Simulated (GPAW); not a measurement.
C

Input

```
from ase import Atoms
from ase.dft.bandgap import bandgap
from ase.io import write
from ase.units import Bohr, GPa
from gpaw import GPAW, PW, setup_paths
from gpaw.elf import elf_from_dft_calculation

setup_paths.insert(0, '.')

atoms = Atoms(['C', 'C', 'C', 'C'],
              cell=[[2.5221, 0.0, 0.0],
                    [-1.26105, 2.1842026709, 0.0],
                    [0.0, 0.0, 4.1186]],
              scaled_positions=[[0.6666666667, 0.3333333333, 0.9375],
                                [0.3333333333, 0.6666666667, 0.4375],
                                [0.6666666667, 0.3333333333, 0.5625],
                                [0.3333333333, 0.6666666667, 0.0625]],
              pbc=True)

calc = GPAW(mode=PW(800),
            xc='BLYP',
            kpts={'size': (12, 12, 7), 'gamma': True},
            occupations={'name': 'fermi-dirac', 'width': 0.05},
            nbands=18,
            convergence={'density': 1e-05, 'energy': 1e-05},
            eigensolver='davidson',
            maxiter=150,
            txt='gpaw.txt')
atoms.calc = calc
energy = atoms.get_potential_energy()
forces = atoms.get_forces()
stress = atoms.get_stress()
calc.write('gs.gpw')
write('result.traj', atoms)
print(f'Energy: {energy:.6f} eV')
print('Forces (eV/A):')
print(forces.round(4))
print('Stress (GPa):', (stress / GPa).round(3))
print('Fermi level:', round(calc.get_fermi_level(), 4), 'eV')
print(f'Gap: {bandgap(calc)[0]:.4f} eV, direct: {bandgap(calc, direct=True)[0]:.4f} eV')

# fields on the real-space grid
write('density.cube', atoms, data=calc.get_pseudo_density() * Bohr**3)
write('potential.cube', atoms, data=calc.get_electrostatic_potential())
write('elf.cube', atoms, data=elf_from_dft_calculation(calc).data)

path = atoms.cell.bandpath('GMKGALHA,LM,KH', npoints=100, eps=1e-4)
bs_calc = calc.fixed_density(kpts=path, symmetry='off', nbands=27,
                             convergence={'bands': 'CBM+6.0', 'eigenstates': 1e-6}, txt='bands.txt')
bs = bs_calc.band_structure()
bs.write('bs.json')
print(f'Gap on the path: {bandgap(bs_calc)[0]:.4f} eV')
```

Run with:

```sh
gpaw-setup -f BLYP C
OMP_NUM_THREADS=1 python run.py
```

Below, planes, directions and counts refer to the conventional cell (a = 2.52 Å, b = 2.52 Å, c = 4.12 Å, α = 90.00°, β = 90.00°, γ = 120.00°).

Space group P6₃/mmc; computed pressure about 12 GPa in this cell.

All numbers below come from Kohn-Sham DFT of a periodic cell, BLYP, PAW data sets made by gpaw-setup for the functional in GPAW.

> Predict the valence pseudo-density and electron localisation function between the atoms.

C–C (1.54 Å): ρ at the midpoint is about 1.6 e/Å³; the ELF peaks at about 0.95 between the atoms, as expected for localised, covalent bonding.

> Metal or insulator at this level of theory?

It is gapped, with a Kohn–Sham gap of 3.8 eV on the k-point mesh (the band edges may lie off the mesh, which would make the gap smaller).

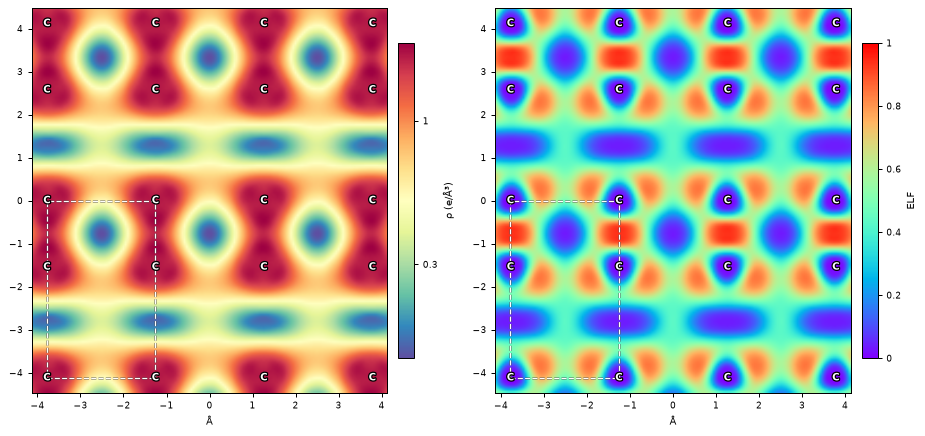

Computed valence pseudo-density and electron localisation function on the (010) plane of the conventional cell, in this order. Atoms just off the plane (C, 0.7 Å away) can leave unmarked features too.

In a PAW calculation such maps are meaningful between the atoms, not at the nuclei.

Run time: the BLYP band structure behind this (4 atoms in its input) took 64 s (wall time) on one thread of Arm Neoverse V1. The host was shared, so the time is rough.
